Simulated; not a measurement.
# ZrO2 (P2_1/c): V_Zr, q = −4, part 2 of 2

How does the lattice of ZrO2 (P2_1/c) respond to V_Zr at charge −4, and which states lie at the filling edge? The model is a cell of 96 host atoms with 1 Zr taken out.

Plane-wave PAW DFT, r2SCAN; relaxation and single points of a defect supercell at fixed charge in a uniform background.

So far: Starting point; Relaxation, r2SCAN.

**2. Relaxation, r2SCAN (continued)**

Level of this step: plane-wave PAW DFT, r2SCAN; relaxation of all atoms of a defect supercell at fixed charge in a uniform background; PAW set soft_1.

Relaxation path:

```csv
step,energy less that of the first step (eV),largest force component (eV/Å)
1,0.0000,4.7564
3,-6.3436,0.4431
5,-6.4825,0.0605
6,-6.4841,0.0198
```

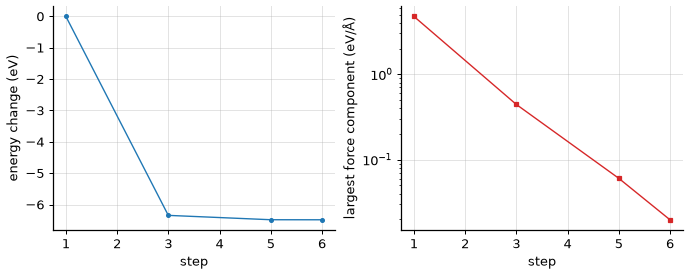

Energy and largest force along the relaxation.

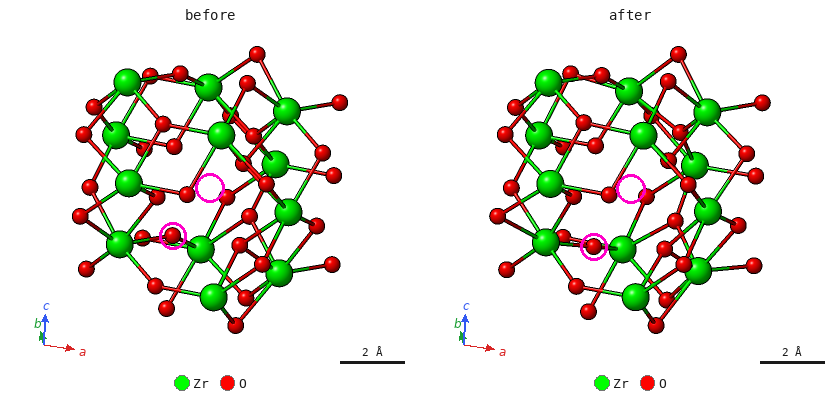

Before and after: the atoms that start within 5 Å of the centre. O77, which moves most, is ringed if it is among them. A ring with no atom in it marks the empty centre.

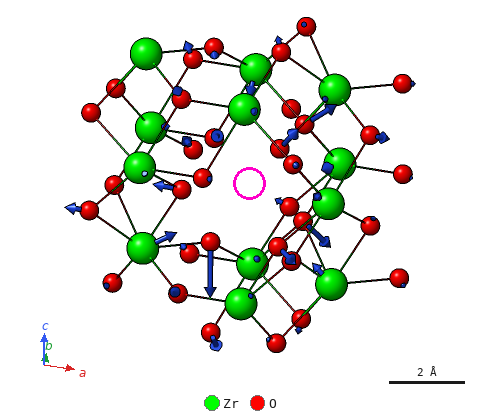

Displacements in the relaxation from the typed sites near the centre, exaggerated, the mean shift taken out; the longest in the cell stands for 0.34 Å. A ring marks the centre wherever it is empty.

The atoms that moved most (Å, from the sites as typed, ahead of the random displacement, the mean shift of all atoms taken out):

```csv
atom,dx,dy,dz,length
O77,0.061,-0.058,-0.327,0.338
O90,0.184,0.111,-0.147,0.260
O92,0.157,0.106,0.127,0.228
O68,0.082,-0.115,0.158,0.212
O58,0.118,-0.140,-0.050,0.190
O78,0.057,0.127,-0.121,0.184
Zr1,0.140,0.010,0.101,0.173
O89,0.018,0.168,-0.014,0.170
```

The largest force component ends at 0.0198 eV/Å, within the tolerance of 0.02 eV/Å. The energy fell by 6.48 eV, counted from the randomly displaced start.

Neighbours of the ideal centre at the end:

```csv
atom,distance (Å)
O89,2.177
O24,2.200
O68,2.359
O77,2.424
O90,2.430
O58,2.438
O92,2.485
Zr1,3.176
```

**3. Single point**

The relaxed structure is kept and the sampling changed to a 2×2×2 shifted mesh. This run also reports how far each state near the gap is spread.

The sampling is now a 2×2×2 shifted mesh.

Contents of qm4.point/input.yaml:

```yaml
crystal:
  checkpoint: "../qm4.relax.run"
  host: checkpoint
total_charge: -4
basis:
  ecutwfc: 500
  xc_grid: 2
hamiltonian:
  xc: r2scan
  pseudopotentials: { kind: paw, paw: { folder: soft_1 } }
kpoints:
  mp_grid: { grid: [2, 2, 2], shift: [0.5, 0.5, 0.5] }
scf:
  occupations: { method: fermi_dirac, width: 0.01 }
  max_iter: 60
output:
  forces: true
  eigenvalues: true
  charged_corrections:
    epsilon: [[5.41, 0.0, 0.17], [0.0, 5.46, 0.0], [0.17, 0.0, 5.06]]
    static_epsilon: [[24.57, 0.0, 1.56], [0.0, 22.75, 0.0], [1.56, 0.0, 17.9]]
    defect_position: [0.638072, 0.521056, 0.60488]
  eigenstates: { localisation: true }
  populations: true
  band_densities: [{ bands: [v1, v1] }, { bands: [c1, c1] }]
  write_density: true
  write_potential: true
  volumetric_format: npy
  elf: true
checkpoint:
  read: "../qm4.relax.run"
  write: "../qm4.point.run"
  compress: false
  write_wavefunctions: false
  write_every: 100000
```

The run is started by

```sh
dft run input.yaml --threads 32 --pin off --max-ram 56524MiB --backend cuda --events-out ev --progress --plain --runs-dir out --max-vram 78GiB
```

Numbers of over 12 decimals in the logs are rounded to 6 here.

Output:

```text
crystal.checkpoint: the structure is that of <dir>, a `relax` run, at its step 6: its result, under r2scan at a charge of -4 e; 95 atoms read, 0 with a starting moment; crystal.structure_sha256 for th [...]
[...]
Crystal: 95 atoms, lattice volume = 1132.759 Å³
Basis set: ecut = 500 eV, 28759 PW (Γ), exchange–correlation on 160×160×160 points (8 copies of the dense FFT grid, shifted against one another)
Bands: 475, of which v1, the nominal top of the filled ones, is band 380 counted from 1 (379 counted from 0)
[...]
k-points: 4 of 8 (time reversal used)
[...]
SCF iter   3: F=—  HF=-166571.966985 eV  |F-HF|=—  |Δ(HF+E_count)|=   1.76e-7  Δρ=9.73e-6  dr2=5.95e-7  dr2_τ=4.69e-8  ethr=3.66e-10  ⟨swp⟩=2.0  Hψ=2686  notcnv=0
SCF iter   4: F=-166571.966985 eV  HF=-166571.966985 eV  |F-HF|=2.53e-9  |Δ(HF+E_count)|=   2.96e-8  Δρ=1.80e-6  dr2=2.49e-8  dr2_τ=2.93e-9  ethr=1.32e-11  ⟨swp⟩=9.0  Hψ=13318  notcnv=0
SCF 1 converged in 4 iterations: F = -166571.966985 eV  dr2 = 2.49e-8
[...]
SCF converged after 4 iterations
Free energy (F): -166571.966985 eV
[...]
Fermi energy:    11.816149 eV
[...]
--- Löwdin populations: 95 sites ---
[...]
spilling = 0.004307 (of n_electrons = 760.000000)
--- Band densities, each state counted as filled ---
[...]
```

The job ended after 5.2 s (1 × NVIDIA GB200 with 32 threads of Arm Neoverse V2, shared host; peak memory 3 GiB; 44 s of CPU time).

Under r2SCAN at a 2×2×2 shifted mesh the largest force component on this structure is 0.02 eV/Å.

From eigenstates.tsv, first k-point; energies on the run's zero. The participation number counts the atoms that a state is spread over, of 95; bands count from 0.

```csv
spin,band,energy (eV),occupation,participation,largest share on,share
both,374,9.409,2.00,27.2,O89,0.09
both,375,9.447,2.00,17.4,O89,0.16
both,376,9.517,2.00,32.8,O89,0.06
both,377,9.551,2.00,18.5,O89,0.14
both,378,9.635,2.00,18.6,O89,0.15
both,379,9.735,2.00,6.0,O24,0.33
both,380,13.914,0.00,45.4,Zr4,0.05
both,381,14.025,0.00,52.6,Zr73,0.05
both,382,14.132,0.00,50.7,Zr4,0.06
both,383,14.181,0.00,43.3,Zr28,0.06
both,384,14.228,0.00,49.2,Zr74,0.05
```

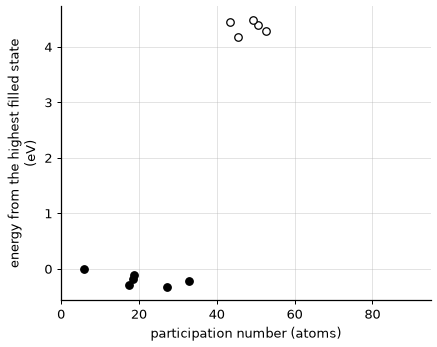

States next to the filling edge at the first k-point: energy against spread. Filled marks are occupied, open marks empty.

Under r2SCAN at the first k-point of a 2×2×2 shifted mesh, the highest filled state is spread over 6 of 95 atoms, and the lowest empty one, 4.18 eV above it, is spread over 45 of 95 atoms.

From the caveats of place-levels on the r2SCAN run of this state at a 2×2×2 shifted mesh, each cut to its opening words:

- charge −4: it parts from the run at its places by a charge that spreads by about 3.9 Å along one vector (1.8 Å or more is wide), by its potential at epsilon [[5.41, 0, [...]
- charge −4: its displacements don't fall off away from the defect: farther atoms stand 0.023 Å off the host's places

**4. What came out**

| Property | Result |
| --- | --- |
| charge | −4 |
| total moment | none, the run has no spin polarisation |
| energy gained in the first finished relaxation of this state as set up | 6.48 eV, from the randomly displaced start |
| largest displacement from the ideal sites | 0.34 Å |
| atoms nearest to the centre | O 2.18, O 2.20, O 2.36, O 2.42, O 2.43, O 2.44, O 2.48 Å |
| highest filled state at the first k-point | spread over 6 of 95 atoms |
| lowest empty state at the first k-point | 4.18 eV above it, spread over 45 of 95 atoms |

At charge −4 the cell relaxes by 6.48 eV from its start (a figure that depends in part on that start) in its first finished relaxation; after the last one (r2SCAN) atoms stand up to 0.34 Å from the ideal sites; at the first k-point the highest filled state is spread over 6 of 95 atoms and the lowest empty one lies 4.18 eV above it. place-levels (r2SCAN) holds charge −4 at 0 μB, and puts (−3/−4) at 0.96 eV above the valence top, with a gap of 4.16 eV. The energy fell by 6.484 eV from the randomly displaced start; against the sites as typed, O77 ends farthest off, by 0.34 Å, once the mean shift is taken out. Against a neutral run at the same places, place-levels reads the difference in charge as wide (3.91 Å where it is widest against the cell, wide from 1.76 Å); the carrier so read can be that of either run. What this leaves open: r2SCAN makes the gap too small and tends to spread out bound carriers.

[Logs are printed without paths, hosts, clocks, repeated set-up lines and the standing remarks that a program may print on its own settings, such as how far it seeks lower states.]

[Hosts, paths, dates, database ids (printed as entryN), source tags and the programs' standing remarks are cut or masked in the printed files.]

[A defect's name tells the site on which it was built; relaxed atoms can leave that site.]

[For some hosts the program warned that the k-mesh of the response run may be too coarse for force constants and the static dielectric constant; such warnings are not shown here.]
